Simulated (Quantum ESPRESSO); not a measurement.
**A series of single points on CaWO4**

System: CaWO4 (I4₁/a, 12 atoms in the cell).
Method: Kohn-Sham DFT of a periodic cell, LDA, GBRV 1.5 LDA, no spin polarisation (Quantum ESPRESSO 7.5).

The 7 runs differ only in the geometry, by an even scaling of the cell at fixed fractional positions. The structure derives from an entry of the Crystallography Open Database.

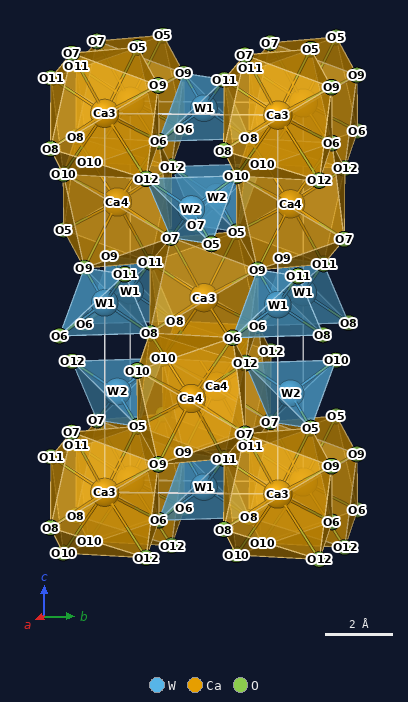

Figure 1. The structure of run 4 (polyhedral view of the cell 2 times as large as that of the calculation, set on its symmetry axes, seen at an oblique angle; polyhedra are completed across the faces of the cell; atoms are numbered from 1 in the order of the input). An atom can appear more than once, as a periodic image.

**Input of run 4**
```
&CONTROL
  calculation = 'scf'
  prefix = 'pwscf'
  outdir = './tmp'
  pseudo_dir = './pseudo'
  tstress = .true.
  disk_io = 'nowf'
/
&SYSTEM
  ibrav = 0
  nat = 12
  ntyp = 3
  ecutwfc = 56
  ecutrho = 448
  nbnd = 62
  occupations = 'smearing'
  smearing = 'fd'
  degauss = 0.00367493
/
&ELECTRONS
  conv_thr = 2.4d-09
  electron_maxstep = 120
  mixing_beta = 0.5
/
ATOMIC_SPECIES
W    183.8400 w_lda_v1.2.uspp.F.UPF
Ca    40.0780 ca_lda_v1.uspp.F.UPF
O     15.9990 o_lda_v1.2.uspp.F.UPF
CELL_PARAMETERS angstrom
  -2.6223985000    2.6223985000    5.6906500000
   2.6223985000   -2.6223985000    5.6906500000
   2.6223985000    2.6223985000   -5.6906500000
ATOMIC_POSITIONS crystal
W      0.5000000000    0.5000000000    0.0000000000
W      0.2500000000    0.7500000000    0.5000000000
Ca     0.0000000000    0.0000000000    0.0000000000
Ca     0.7500000000    0.2500000000    0.5000000000
O      0.3183800000    0.9050100000    0.8906700000
O      0.1777100000    0.5683800000    0.9133700000
O      0.0143400000    0.4277100000    0.1093300000
O      0.6550100000    0.2643400000    0.0866300000
O      0.4316200000    0.3449900000    0.6093300000
O      0.5722900000    0.6816200000    0.5866300000
O      0.7356600000    0.8222900000    0.3906700000
O      0.0949900000    0.9856600000    0.4133700000
K_POINTS automatic
4 4 4 0 0 0
```

Command:
```bash
OMP_NUM_THREADS=1 mpirun -n 2 pw.x -nk 2 -in pw.in > pw.out
```

Lattice vectors (Å) and fractional positions of run 4:
```
  -2.622399    2.622399    5.690650
   2.622399   -2.622399    5.690650
   2.622399    2.622399   -5.690650
W   0.500000  0.500000  0.000000
W   0.250000  0.750000  0.500000
Ca  0.000000  0.000000  0.000000
Ca  0.750000  0.250000  0.500000
O   0.318380  0.905010  0.890670
O   0.177710  0.568380  0.913370
O   0.014340  0.427710  0.109330
O   0.655010  0.264340  0.086630
O   0.431620  0.344990  0.609330
O   0.572290  0.681620  0.586630
O   0.735660  0.822290  0.390670
O   0.094990  0.985660  0.413370
```

Run 6 differs from it as follows:
```diff
-  -2.6223985000    2.6223985000    5.6906500000
-   2.6223985000   -2.6223985000    5.6906500000
-   2.6223985000    2.6223985000   -5.6906500000
+  -2.6569077008    2.6569077008    5.7655355613
+   2.6569077008   -2.6569077008    5.7655355613
+   2.6569077008    2.6569077008   -5.7655355613
```

**Results, with one run withheld**

```csv
run,volume per atom (Å³),"free energy per atom, from the lowest run given (meV)",pressure (GPa),gap on the mesh (eV)
1,12.262,45.54,16.56,4.66
2,12.523,22.62,11.25,4.55
3,12.784,7.93,6.47,4.44
4,13.045,0.63,2.17,4.34
5,13.306,0.00,−1.72,4.24
6,13.567,?,?,?
7,13.828,16.19,−8.36,4.04
```

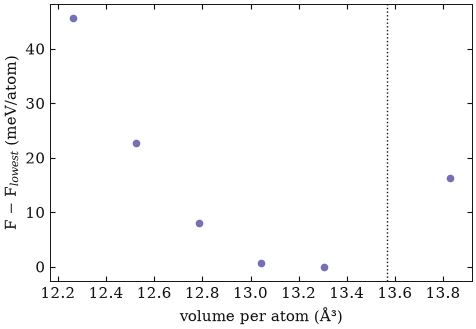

Figure 2. Free energy per atom of the runs given; the dotted line marks run 6.

Estimate the energy of run 6 from the others.

A cubic polynomial in V^(−2/3) (the Birch–Murnaghan form), fitted to the 6 runs given, misses them by under 0.01 meV per atom. With x = V^(−2/3) − 0.18142 Å⁻², it reads F = 2.6957 + 2686.8 x + 5.6498e+05 x² + 3.7807e+05 x³ (meV per atom). At run 6 it gives 5.39 meV per atom, and the run itself gives 5.39. The slope of the fit gives a pressure −dF/dV of −5.03 GPa there, and the run prints −5.21 GPa. The two needn't agree exactly: the fit is approximate, and the printed stress is taken on a finite basis. The fit has its minimum at 13.200 Å³ per atom, where V d²F/dV² gives 194 GPa. Cell shape and fractional positions are held, so this is the stiffness under even scaling; the relaxed bulk modulus wasn't computed. The gap on the mesh goes, without turning, from 4.66 eV in run 1 to 4.04 eV in run 7; run 6 has 4.14 eV. These are gaps of this functional on this mesh, which can miss the band edges; they aren't the measured gap.

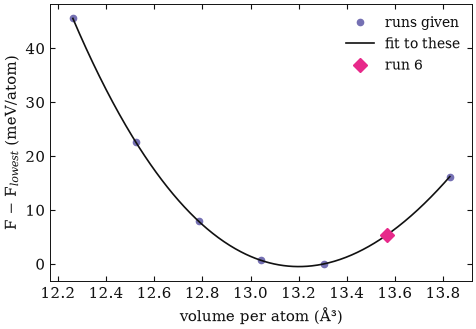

Figure 3. The fit and the withheld run.

**Some lines of the output (run 6)**
```
[...]
     total energy              =    -726.66584528 Ry
     total energy              =    -727.73235695 Ry
     total energy              =    -727.74469194 Ry
     total energy              =    -727.74831184 Ry
     total energy              =    -727.74890092 Ry
     total energy              =    -727.74897875 Ry
     total energy              =    -727.74897894 Ry
     total energy              =    -727.74898036 Ry
     total energy              =    -727.74898041 Ry
     the Fermi energy is     8.5414 ev
!    total energy              =    -727.74898044 Ry
     The total energy is F=E-TS. E is the sum of the following terms:
     Computing stress (Cartesian axis) and pressure
          total   stress  (Ry/bohr**3)                   (kbar)     P=      -52.13
```

Notes on the run: negative rho. Spin–orbit coupling is left out, which matters for W.

Cost: 7 timed runs behind this (LDA single point; inputs of 12 atoms) took 73 s to 1.8 min of wall time each (median 1.8 min), on 2 MPI ranks of Intel Xeon 6975P-C (Granite Rapids). The hosts were shared with other jobs, which can slow a run.
